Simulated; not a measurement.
# RbBr: projected density of states

RbBr, cubic, space group Fm3̄m (No. 225), with a = 6.854 Å. A PBE calculation with spin–orbit coupling by the program (a plane-wave cutoff of 420 eV and 8 × 8 × 8 k-points); the density of states was taken on 12 × 12 × 12 k-points. The curves are smoothed (Gaussian, σ = 0.1 eV). Zero is the top of the valence band. Much of the empty weight without a curve is what the projection leaves unassigned; part of that should be Rb 4d, which it lacks.

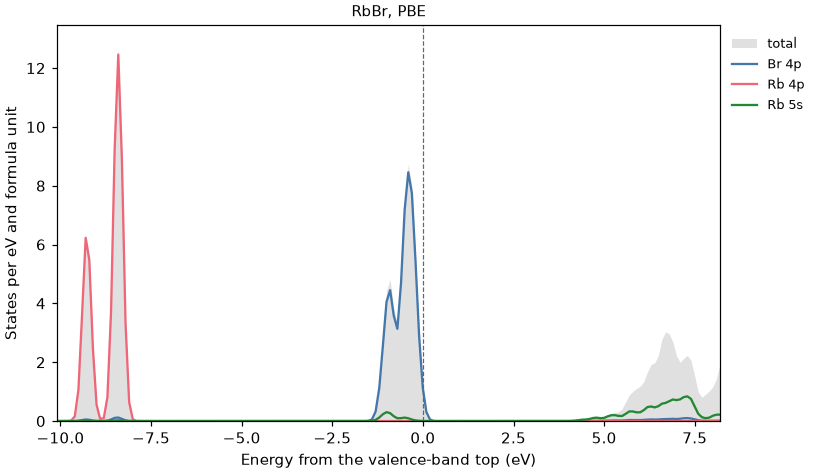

**Which shell makes up most of the top of the valence band?** Almost purely Br 4p (96 %), counted over the uppermost 1 eV.

**Where in the plot is the highest peak of filled states, and what makes it?** Near −8.4 eV; nearly all Rb 4p (98 %).

**Which shell gives the states near −9.3 eV, and how many electrons per formula unit do they hold?** Nearly all Rb 4p (98 %); 2 electrons.

PBE as a rule gives too small a gap.

Measured cost: 49 s on 2 threads of Arm Neoverse V1, shared host (SCF, bands and DOS, PBE, spin-orbit, RbBr, 2 atoms, k-mesh 8×8×8, cutoff 420 eV, dense mesh 12×12×12).
